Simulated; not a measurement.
# Single-point calculation, with input and output: C2H11AlSi

- system: C2H11AlSi
- method: RHF-CCSD(T), frozen core/def2-SVP

The geometry is the reactant side of a reaction. The reaction was set up to form Al1–Si7 and C2–H6 and to break Al1–C2 and H6–Si7 (atoms counted from 1 in the order of the input); sticks are drawn by distance alone. The geometry comes from this level: PBE0-D4/def2-TZVP.

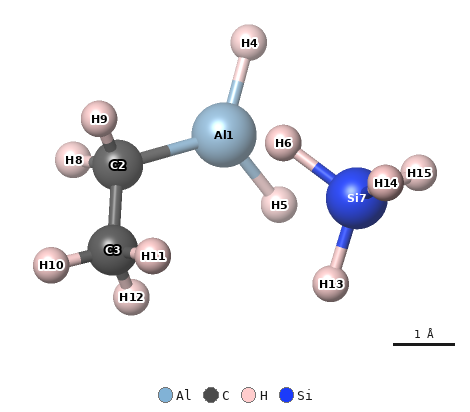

**Figure 1.** The structure as given in the input (ball-and-stick view, seen at a tilt; atoms are numbered from 1 in the order of the input). Sticks mark near contacts.

## The input
```yaml
crystal:
  periodic: [false, false, false]
  atoms:
    - {symbol: Al, position_ang: [-0.722090, 0.965677, 0.807486]}
    - {symbol: C, position_ang: [-0.054530, -0.714623, 1.578260]}
    - {symbol: C, position_ang: [0.042967, -1.892332, 0.610225]}
    - {symbol: H, position_ang: [-0.471427, 2.373258, 1.509335]}
    - {symbol: H, position_ang: [-1.808950, 0.898346, -0.367803]}
    - {symbol: H, position_ang: [0.783925, 1.158455, -0.485345]}
    - {symbol: Si, position_ang: [0.488137, 1.297106, -1.965313]}
    - {symbol: H, position_ang: [-0.735390, -0.969615, 2.403071]}
    - {symbol: H, position_ang: [0.912495, -0.532638, 2.061404]}
    - {symbol: H, position_ang: [0.346591, -2.818138, 1.109022]}
    - {symbol: H, position_ang: [0.775244, -1.704342, -0.181099]}
    - {symbol: H, position_ang: [-0.912319, -2.088694, 0.115452]}
    - {symbol: H, position_ang: [-0.115605, 0.043568, -2.460212]}
    - {symbol: H, position_ang: [1.836008, 1.500644, -2.554334]}
    - {symbol: H, position_ang: [-0.364958, 2.483228, -2.180147]}
basis:
  gaussian: {orbitals: def2-SVP}
correlation: {method: ccsd_t}
```

Launch command:
```bash
dft run in.yaml --threads 8 --pin off --events-out ev --progress --plain --max-ram 19148MiB
```

## The program's output
```
Functional definition: HF
  name "HF"
  cite "Fock, Z. Phys. 61, 126 (1930) doi:10.1007/BF01340294"
  parent pbe
  exchange = exact_x
  correlation = 0
1185 factors; integrals over basis functions are off by at most 1.5e-3 eV
mean field evaluation 1: about -16670.2476 eV, gradient 2.9e1 eV
mean field evaluation 2: about -16670.2523 eV, gradient 2.9e1 eV
mean field evaluation 4: about -16673.1164 eV, gradient 3.3e0 eV
mean field evaluation 8: about -16673.1604 eV, gradient 3.2e-5 eV
mean field evaluation 16: about -16673.1561 eV, gradient 8.5e-2 eV
mean field -16673.16037703 eV, -612.7273423817 hartree, gradient 1.1e-6 eV, S^2 0.000000; 0 other end points of the search recorded, 0 dependent functions left out
12 core orbitals not correlated: weight in the atoms' cores, before any rotation towards them, 1.000 or more for the frozen orbitals, at most 0.000 for the correlated occupied ones
reference -16673.16037703 eV, -612.7273423817 hartree; 13, 13 occupied and 94, 94 virtual orbitals, 1185 factors
second order -13.21246665 eV of doubles, -0.00000000 eV of singles
cycle   1  -14.72378527 eV  change    -1.5e0 eV  update   8.8e-2
cycle   2  -15.27770480 eV  change   -5.5e-1 eV  update   2.8e-2
cycle   3  -15.31335070 eV  change   -3.6e-2 eV  update   7.3e-3
cycle   4  -15.31135538 eV  change    2.0e-3 eV  update   2.4e-3
cycle   5  -15.31100698 eV  change    3.5e-4 eV  update   7.2e-4
cycle   6  -15.31083017 eV  change    1.8e-4 eV  update   2.3e-4
cycle   7  -15.31078741 eV  change    4.3e-5 eV  update   7.2e-5
cycle   8  -15.31079055 eV  change   -3.1e-6 eV  update   2.8e-5
perturbative correction -0.38176825 eV, -0.0140297244 hartree
Total energy: -16688.85293582 eV, -613.3040332807 hartree
```

## Results in brief

```tsv
quantity	value
outcome	converged
total energy	−16688.8529 eV
mean-field energy	−16673.1604 eV
CCSD correlation	−15.3108 eV
(T) correction	−0.3818 eV
T1 diagnostic	0.009
SCF solution under orbital rotations	stable
hardware	8 threads of Arm Neoverse V1, 23 GiB of memory available, shared host
wall time	3.1 s (CPU time 22 s)
peak memory	0.61 GiB
```
